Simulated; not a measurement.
**Single-point calculation, with input and output: GdIn3**

System: GdIn3 (Pm-3m, 4 atoms in the cell).
Method: DFT, LDA, PAW with the program's default frozen-core files, scalar-relativistic, spin-polarised.

The structure derives from a Materials Project entry. It belongs to a series of runs on one base structure; here: free moments from the typed start, PAW files. Figures and captions count atoms from 1; the log counts them from 0 in places.

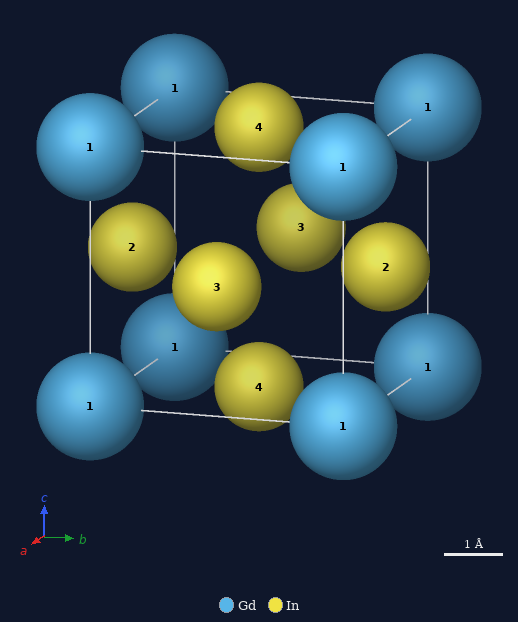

**Figure 1.** The input geometry (spheres-only view of the cell of the calculation, seen slightly off an axis; atoms are numbered from 1 in the order of the input). An atom can appear more than once, as a periodic image.

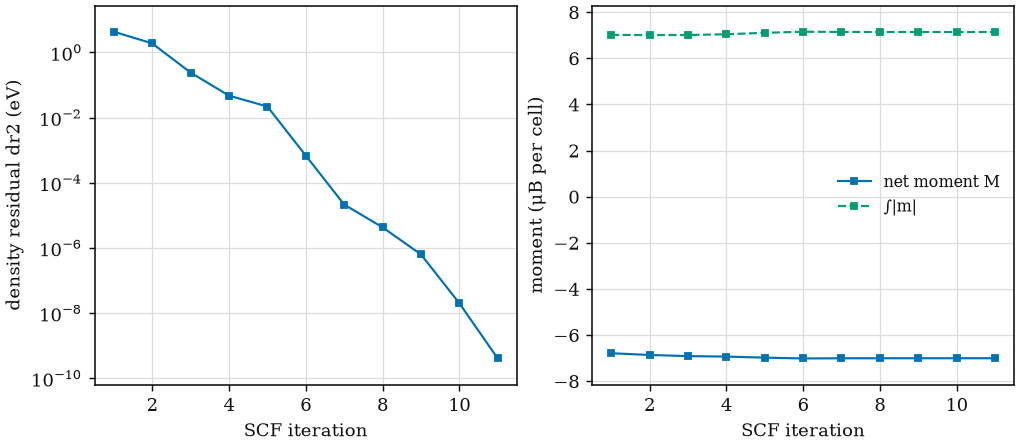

**Figure 2.** Convergence of the self-consistent field: density residual dr2 and magnetic moment against the SCF iteration. The residual falls at every step. The net moment goes from −6.8 to −7.0 μB per cell.

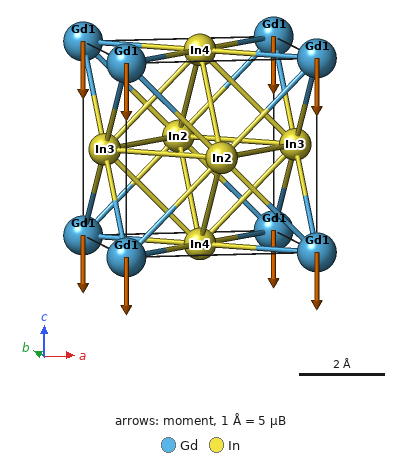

**Figure 3.** Magnetic moments of the sites as orange arrows (ball-and-stick view of the cell of the calculation, seen slightly off an axis; atoms are numbered from 1 in the order of the input); small moments hardly show. The run is collinear, so the axis drawn is arbitrary. Site moments: Gd1 (−6.97 μB). They are counted near the atoms and needn't add up to the moment of the cell.

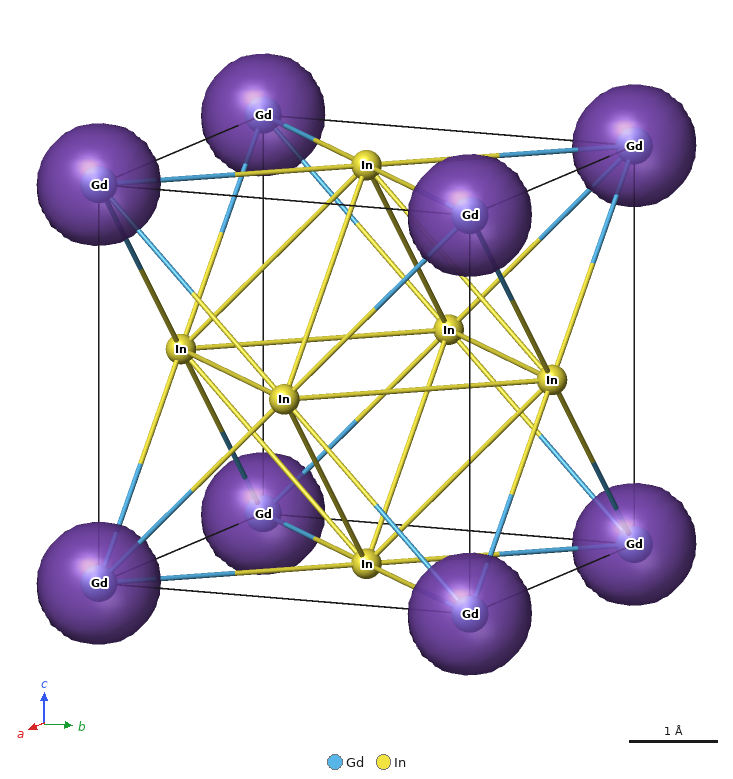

**Figure 4.** Isosurfaces of the magnetisation density (up minus down) at +1 (orange) and −1 e/Å³ (purple), seen slightly off an axis. Sticks mark near contacts. The outline is the cell set on symmetry axes. The cell of the calculation (4 atoms) carries 7.0 μB net. Only one sign reaches the isovalue. The fields are those of the smooth PAW valence density.

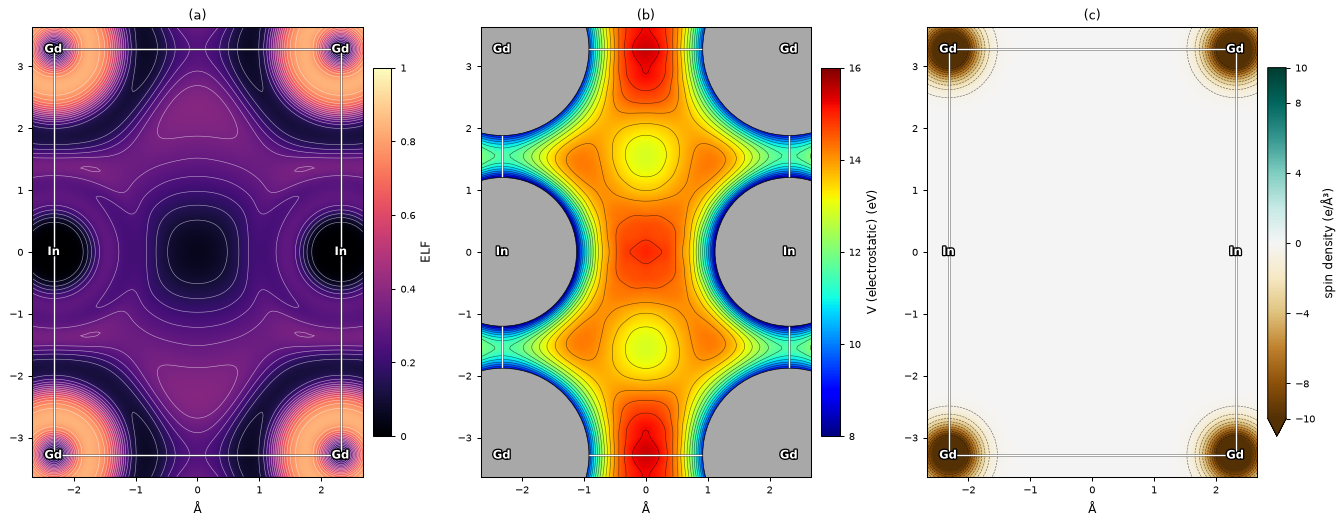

**Figure 5.** (a) electron localisation function; (b) electrostatic potential energy of an electron; (c) spin density (up minus down) on the (110) plane of the conventional cell. Grey discs, where drawn, cover atomic cores. The section cuts through Gd and In sites. Gd–In (3.28 Å): the ELF is about 0.20 at the midpoint; no localised pair between them. The strong features right at Gd lie inside the PAW spheres (semicore, d or f shells) and say nothing about bonding. The cell of the calculation (4 atoms) carries 7.0 μB net. Outside the cores the potential energy rises away from the atoms and is highest about 2.3 Å from the nearest atoms; outside the discs it spans about 7 eV, and its zero is arbitrary.

The input and output of the run follow.

**Input file**
```yaml
crystal:
  lattice:
    - [4.63934027, 0.0, 0.0]
    - [0.0, 4.63934027, 0.0]
    - [0.0, 0.0, 4.63934027]
  atoms:
    - { symbol: Gd, position: [0.0, 0.0, 0.0], spin: -7.0 }
    - { symbol: In, position: [0.5, 0.0, 0.5] }
    - { symbol: In, position: [0.0, 0.5, 0.5] }
    - { symbol: In, position: [0.5, 0.5, 0.0] }
magnetization:
  spin_polarized: true
kpoints:
  mp_grid: { grid: [6, 6, 6] }
scf:
  occupations: { method: fermi_dirac, width: 0.05 }
hamiltonian:
  xc: lda
  pseudopotentials: { kind: paw }
output:
  forces: true
  stress: true
  eigenvalues: true
  write_density: true
  write_potential: true
  elf: true
  volumetric_format: npy
```

Run as:
```bash
dft run input.yaml --threads 2 --pin off --max-ram 6144MiB --backend cpu --events-out ev --progress --plain --runs-dir out
```

**What the program printed**
```
Engine: dft, aarch64-unknown-linux-gnu
Pseudopotentials: kind: paw
Pseudopotential: Gd, paw, valence charge 18, recommended cutoff 420 eV (normal), Gd.paw
Pseudopotential: In, paw, valence charge 13, recommended cutoff 420 eV (normal), In.paw
Functional definition: SPW92
  exchange = slater_x
  correlation = pw_c
Crystal: 4 atoms, lattice volume = 99.855 Å³
Basis set: ecut = 420 eV, 1935 PW (Γ)
Bands: 39, of which v1, the nominal top of the filled ones, is band 29 counted from 1 (28 counted from 0)
Symmetry: 48 space group operations
Space group: Pm-3m (ITA 221), of the structure as read, at distance tolerance 4.6e-5 Å
Magnetic group: BNS 221.92 (UNI 1594), of the structure as read, at distance tolerance 4.6e-5 Å
k-points: 20 of 216
Non-local potential: Gd, projectors of the file, l = 0: 3, l = 1: 2, l = 2: 2, l = 3: 3
Non-local potential: In, projectors of the file, l = 0: 2, l = 1: 2, l = 2: 2, l = 3: 2
PAW form: soft (Blöchl's): semilocal exchange-correlation on the pseudo side does not see the compensation charge
PAW frozen core: Gd, regenerated for the run's functional, and the local potential with it (the file was generated under x = pbe(κ = 0.804, μ = 0.2195149727645171), c = pbe(β = 0.06672455060314922))
PAW frozen core: In, regenerated for the run's functional, and the local potential with it (the file was generated under x = pbe(κ = 0.804, μ = 0.2195149727645171), c = pbe(β = 0.06672455060314922))
PAW one-centre angular grid: Gd, 590 points (default); XC on 64 Gauss nodes
PAW one-centre angular grid: In, 590 points (default); XC on 64 Gauss nodes
Initial density: superposition of atomic densities (chi_scale 0.1, normalization cell, long waves kept (reshape's long-wave potential 0.00 eV rms))
Starting moments: Σ|m| = 7 μB on 1 of 4 sites
Initial wavefunctions: pseudopotential atomic-orbital guess
Functional: x = slater, c = lda
SCF iter   1: F=—  HF=-25501.590937 eV  |F-HF|=—  |Δ(HF+E_count)|=         —  Δρ=2.27e-2 (↑2.03e-2 ↓2.27e-2)  dr2=4.29e0  dr2_m=3.44e-2  M=-6.787 μB ∫|m|=7.015 μB  β_m=0.30  ethr=3.10e-3  ⟨swp⟩=6.2  Hψ=5979  notcnv=0  defer=2
Mixer restart at iter 1: flushing history
preconditioner: auto → Kerker (q_TF=auto, 2.485 Å⁻¹)  [metal: Δε(μ)=0.020 eV  Ē_g=12.558 eV  σ=0.050 eV  W_gap=0.10  n_scr=26 (ndim 8)  ℏωp=27.6 eV  f_vac=0.000  D(μ)=3.57/eV (n_scr^D=26)]
spin=Collinear: Kerker preconditioning applied to the charge; magnetization (m = ρ↑ − ρ↓) channel mixes plain (no charge-response kernel on spin).
SCF iter   2: F=—  HF=-25500.813034 eV  |F-HF|=—  |Δ(HF+E_count)|=   7.78e-1  Δρ=1.47e-2 (↑1.47e-2 ↓1.41e-2)  dr2=1.88e0  dr2_m=2.33e-2  M=-6.862 μB ∫|m|=7.011 μB  β_m=0.49  ethr=3.10e-3  ⟨swp⟩=3.5  Hψ=3043  notcnv=0  defer=58
SCF iter   3: F=—  HF=-25500.366984 eV  |F-HF|=—  |Δ(HF+E_count)|=   4.46e-1  Δρ=6.73e-3 (↑6.73e-3 ↓6.20e-3)  dr2=2.39e-1  dr2_m=1.59e-2  M=-6.912 μB ∫|m|=7.011 μB  β_m=0.54  ethr=3.10e-3  ⟨swp⟩=3.0  Hψ=3037  notcnv=0  defer=62
SCF iter   4: F=—  HF=-25500.326517 eV  |F-HF|=—  |Δ(HF+E_count)|=   4.05e-2  Δρ=5.60e-3 (↑5.60e-3 ↓2.06e-3)  dr2=4.69e-2  dr2_m=7.37e-3  M=-6.933 μB ∫|m|=7.044 μB  β_m=0.74  ethr=4.19e-4  ⟨swp⟩=3.0  Hψ=2216  notcnv=0  defer=62
SCF iter   5: F=—  HF=-25500.375948 eV  |F-HF|=—  |Δ(HF+E_count)|=   4.94e-2  Δρ=3.11e-3 (↑3.11e-3 ↓8.92e-4)  dr2=2.17e-2  dr2_m=2.28e-3  M=-6.978 μB ∫|m|=7.106 μB  β_m=0.87  ethr=8.22e-5  ⟨swp⟩=2.4  Hψ=3275  notcnv=0  defer=60
SCF iter   6: F=—  HF=-25500.377182 eV  |F-HF|=—  |Δ(HF+E_count)|=   1.23e-3  Δρ=7.08e-4 (↑7.08e-4 ↓2.68e-4)  dr2=6.80e-4  dr2_m=7.23e-5  M=-7.014 μB ∫|m|=7.154 μB  β_m=0.90  ethr=3.80e-5  ⟨swp⟩=2.8  Hψ=3136  notcnv=0  defer=60
SCF iter   7: F=—  HF=-25500.378649 eV  |F-HF|=—  |Δ(HF+E_count)|=   1.47e-3  Δρ=1.07e-4 (↑1.07e-4 ↓6.59e-5)  dr2=2.13e-5  dr2_m=1.54e-6  M=-7.006 μB ∫|m|=7.144 μB  β_m=0.95  ethr=1.19e-6  ⟨swp⟩=2.0  Hψ=3045  notcnv=0  defer=59
SCF iter   8: F=—  HF=-25500.378696 eV  |F-HF|=—  |Δ(HF+E_count)|=   4.69e-5  Δρ=4.28e-5 (↑4.28e-5 ↓1.77e-5)  dr2=4.27e-6  dr2_m=2.90e-7  M=-7.004 μB ∫|m|=7.141 μB  β_m=0.97  ethr=3.74e-8  ⟨swp⟩=2.0  Hψ=2703  notcnv=0  defer=59
SCF iter   9: F=—  HF=-25500.378696 eV  |F-HF|=—  |Δ(HF+E_count)|=   4.28e-7  Δρ=1.45e-5 (↑1.45e-5 ↓7.71e-6)  dr2=6.29e-7  dr2_m=5.93e-8  M=-7.004 μB ∫|m|=7.141 μB  β_m=0.99  ethr=7.50e-9  ⟨swp⟩=2.2  Hψ=2703  notcnv=0  defer=59
SCF iter  10: F=—  HF=-25500.378697 eV  |F-HF|=—  |Δ(HF+E_count)|=   1.14e-7  Δρ=2.39e-6 (↑2.39e-6 ↓1.70e-6)  dr2=2.00e-8  dr2_m=1.28e-9  M=-7.004 μB ∫|m|=7.141 μB  β_m=0.99  ethr=1.10e-9  ⟨swp⟩=2.0  Hψ=2689  notcnv=0  defer=59
SCF iter  11: F=-25500.378697 eV  HF=-25500.378697 eV  |F-HF|=1.46e-11  |Δ(HF+E_count)|=   4.49e-9  Δρ=4.46e-7 (↑4.41e-7 ↓4.46e-7)  dr2=4.03e-10  dr2_m=9.81e-11  M=-7.004 μB ∫|m|=7.141 μB  ethr=3.51e-11  ⟨swp⟩=11.9  Hψ=10475  notcnv=0
SCF 1 converged in 11 iterations: F = -25500.378697 eV  dr2 = 4.03e-10
  greatest PAW one-centre occupation: 0.997 electrons in one spin orbital (limit 2), on the Gd atom at site 0 (counted from 0), in its partial waves of l = 0
SCF converged after 11 iterations
Magnetization: -7.0038 μB (24.9981 up, 32.0019 down)
Absolute magnetization: 7.1372 μB (∫|ρ↑−ρ↓|, with the PAW one-centre terms)
Spin contamination: 0.0813 ħ² per cell (⟨S²⟩ above its minimum at these occupations)
Per-site moments (μB) at R_I (Å): [(-6.971199991655529, 1.3532099481238917), (0.013246466767599269, 1.3532099481238917), (0.013246466767598804, 1.3532099481238917), (0.013246466767598785, 1.3532099481238917)]
Free energy (F): -25500.378697 eV
Harris-Foulkes:  -25500.378697 eV  (|F-HF|=1.46e-11)
Internal energy: -25500.363898 eV  (E = F + TS)
E sigma→0 (E₀):  -25500.371297 eV
Entropy (-TS):   -0.014798 eV (-3.700 meV/atom)
Fermi energy:    11.955610 eV
--- Per-component energies (eV) ---
  E_band       = -34.421394
  E_kinetic    = 1133.103540
  E_local      = -5065.551250  (includes V_loc(G=0)·N_el)
  E_nonlocal   = 1405.864049
  E_hartree    = 2031.863449
  E_xc         = -874.010703
  E_vxc        = -558.243044  (∫ρ·V_xc dr)
  E_paw        = -18288.771386  (= ΣΔE_a)
  E_vpaw       = -1013.320853  (= ΣTr[D̂ρ^β])
  E_aug_tail   = 0.000077  (compensation charges beyond the density's cutoff)
  E_ewald      = -5844.994317
  E_core_change = 2.132642  (= ΣΔE_core)
  E_smearing   = -0.014798  (= −TS)
  E_closure    = 0.000000  (closes the sum)
  Σ components = -25500.378697   (vs F -25500.378697, Δ=0.00e0)
--- Forces (eV/Å), atoms counted from 1 ---
  atom   1  Gd    -0.00000000     0.00000000     0.00000000
  atom   2  In    -0.00000000    -0.00000000    -0.00000000
  atom   3  In     0.00000000     0.00000000     0.00000000
  atom   4  In     0.00000000    -0.00000000    -0.00000000
  max |Σ_I F_I| component: 5.82e-29 eV/Å
--- Stress (GPa, compression-positive) ---
       -4.244962       0.000000       0.000000
        0.000000      -4.244962       0.000000
        0.000000       0.000000      -4.244962
  P = ⅓ Tr σ = -4.2450 GPa (-42.450 kbar)
--- Band table (eV; the first three rows and the last of 40) ---
  k-point 0 ↑: bands = ["-30.0713", "-8.2998", "-8.2998", "-8.2998", "-2.6472", "-2.6446", "-2.6446", "-2.6446", "-2.4586", "-2.4586", "-2.3202", "-2.3202", "-2.3202", "-2.2322", "-2.2322", "-2.0785", "-2.0570", "-2.0570", "-2.0570", "2.8694", "9.1287", "9.1287", "10.6131", "10.6131", "10.6131", "12.3305", "12.3305", "12.3305", "12.4880", "12.6185", "12.6185", "12.6185", "14.6899", "14.6899", "14.6899", "15.0229", "15.9905", "15.9905", "16.1980"]
  k-point 1 ↑: bands = ["-30.0710", "-8.3183", "-8.3018", "-8.3018", "-2.6370", "-2.6186", "-2.6089", "-2.6089", "-2.4492", "-2.4341", "-2.3278", "-2.3127", "-2.3127", "-2.2515", "-2.2317", "-2.0984", "-2.0984", "-2.0975", "-2.0569", "3.1010", "7.9951", "9.2885", "10.6566", "10.6566", "11.4237", "12.2758", "12.3223", "12.3223", "12.4869", "12.5889", "12.5889", "12.6428", "14.1540", "14.2192", "14.2192", "14.7081", "15.6043", "16.4056", "17.0933"]
  k-point 2 ↑: bands = ["-30.0705", "-8.3546", "-8.3056", "-8.3056", "-2.6205", "-2.5475", "-2.5105", "-2.5105", "-2.4291", "-2.3727", "-2.3442", "-2.3061", "-2.3014", "-2.3014", "-2.2320", "-2.2044", "-2.2044", "-2.1464", "-2.0569", "3.7711", "6.3849", "9.7530", "10.7122", "10.7122", "11.8683", "12.2726", "12.2995", "12.2995", "12.4847", "12.5271", "12.5271", "12.9400", "12.9843", "13.9572", "13.9572", "14.7457", "15.9877", "16.1555", "16.9302"]
  k-point 19 ↓: bands = ["-32.9792", "-10.4888", "-10.4888", "-10.4888", "-2.5300", "-2.5222", "-2.5222", "-2.5222", "-2.4490", "-2.4490", "-2.4490", "-2.2905", "-2.2905", "-2.2905", "-2.2664", "-2.2664", "-2.0819", "-2.0819", "-2.0819", "6.9787", "6.9787", "6.9787", "7.4713", "7.5532", "7.5532", "7.5532", "7.5675", "7.5675", "7.5675", "8.5632", "9.9143", "9.9143", "9.9143", "13.8997", "14.8990", "14.8990", "16.2994", "16.2994", "16.2994"]
```

**File rho_z.tsv**
```
# z_ang	rho[e/angstrom^3]	rho_spin[e/angstrom^3]
# format = dft-planar-average/11
# lattice	4.639340270	0.000000000	0.000000000
# lattice	0.000000000	4.639340270	0.000000000
# lattice	0.000000000	0.000000000	4.639340270
# sites	4
# site	64	0.000000000	0.000000000	0.000000000
# site	49	2.319670135	0.000000000	2.319670135
# site	49	0.000000000	2.319670135	2.319670135
# site	49	2.319670135	2.319670135	0.000000000
0.000000	1.283978e0	-4.211443e-1
0.144979	1.205626e0	-3.769517e-1
0.289959	1.000120e0	-2.690632e-1
0.434938	7.399732e-1	-1.518694e-1
0.579918	5.021927e-1	-6.846845e-2
0.724897	3.317717e-1	-2.689294e-2
0.869876	2.319029e-1	-1.134820e-2
1.014856	1.830057e-1	-5.814698e-3
1.159835	1.668065e-1	-3.239492e-3
1.304814	1.750212e-1	-1.758422e-3
1.449794	2.093933e-1	-7.705269e-4
1.594773	2.841857e-1	-2.303546e-5
1.739753	4.185348e-1	5.354284e-4
1.884732	6.151048e-1	9.118574e-4
2.029711	8.421564e-1	1.144056e-3
2.174691	1.031946e0	1.278293e-3
2.319670	1.107076e0	1.324967e-3
2.464650	1.031946e0	1.278293e-3
2.609629	8.421564e-1	1.144056e-3
2.754608	6.151048e-1	9.118574e-4
2.899588	4.185348e-1	5.354284e-4
3.044567	2.841857e-1	-2.303546e-5
3.189546	2.093933e-1	-7.705269e-4
3.334526	1.750212e-1	-1.758422e-3
3.479505	1.668065e-1	-3.239492e-3
3.624485	1.830057e-1	-5.814698e-3
3.769464	2.319029e-1	-1.134820e-2
3.914443	3.317717e-1	-2.689294e-2
4.059423	5.021927e-1	-6.846845e-2
4.204402	7.399732e-1	-1.518694e-1
4.349382	1.000120e0	-2.690632e-1
4.494361	1.205626e0	-3.769517e-1
```

**File v_z.tsv**
```
# z_ang	v_es[eV]	v_tot_up[eV]	v_tot_dn[eV]
# format = dft-planar-average/11
# xc	lda
# density_cutoff_ev	1680
# datasets	Gd=:simpson_from_first_knot:soft:shift=-1950392	In=:simpson_from_first_knot:soft:shift=-1837118
# lattice	4.639340270	0.000000000	0.000000000
# lattice	0.000000000	4.639340270	0.000000000
# lattice	0.000000000	0.000000000	4.639340270
# sites	4
# site	64	0.000000000	0.000000000	0.000000000
# site	49	2.319670135	0.000000000	2.319670135
# site	49	0.000000000	2.319670135	2.319670135
# site	49	2.319670135	2.319670135	0.000000000
0.000000	4.181698e-1	-1.240991e1	-1.258632e1
0.144979	7.381690e-1	-1.196073e1	-1.213765e1
0.289959	1.683198e0	-1.062956e1	-1.080718e1
0.434938	3.196352e0	-8.504135e0	-8.680717e0
0.579918	5.156881e0	-5.799628e0	-5.970480e0
0.724897	7.340225e0	-2.881272e0	-3.037675e0
0.869876	9.370756e0	-2.537201e-1	-3.852165e-1
1.014856	1.078218e1	1.545839e0	1.445612e0
1.159835	1.136378e1	2.282141e0	2.212559e0
1.304814	1.118611e1	2.016840e0	1.973085e0
1.449794	1.014817e1	6.451487e-1	6.220672e-1
1.594773	8.403414e0	-1.673423e0	-1.680203e0
1.739753	6.427515e0	-4.392590e0	-4.386956e0
1.884732	4.619620e0	-6.965378e0	-6.950773e0
2.029711	3.240139e0	-8.978041e0	-8.957479e0
2.174691	2.406308e0	-1.021508e1	-1.019118e1
2.319670	2.133420e0	-1.062457e1	-1.059961e1
2.464650	2.406308e0	-1.021508e1	-1.019118e1
2.609629	3.240139e0	-8.978041e0	-8.957479e0
2.754608	4.619620e0	-6.965378e0	-6.950773e0
2.899588	6.427515e0	-4.392590e0	-4.386956e0
3.044567	8.403414e0	-1.673423e0	-1.680203e0
3.189546	1.014817e1	6.451487e-1	6.220672e-1
3.334526	1.118611e1	2.016840e0	1.973085e0
3.479505	1.136378e1	2.282141e0	2.212559e0
3.624485	1.078218e1	1.545839e0	1.445612e0
3.769464	9.370756e0	-2.537201e-1	-3.852165e-1
3.914443	7.340225e0	-2.881272e0	-3.037675e0
4.059423	5.156881e0	-5.799628e0	-5.970480e0
4.204402	3.196352e0	-8.504135e0	-8.680717e0
4.349382	1.683198e0	-1.062956e1	-1.080718e1
4.494361	7.381690e-1	-1.196073e1	-1.213765e1
```

**Key numbers**

```csv
quantity,value
outcome,converged
space group (tolerance 0.01 Å),Pm-3m (221)
electrons treated,57
free energy,−25500.3787 eV
Fermi energy,11.956 eV
net moment of the cell,−7.00 μB
integrated absolute moment,7.14 μB
pressure,−4.24 GPa
largest force (length of the vector),under 0.001 eV/Å
hardware,"2 threads of Arm Neoverse V1, 24 GiB of memory available, shared host"
wall time,9.7 s (CPU time 19 s)
peak memory,0.47 GiB
```
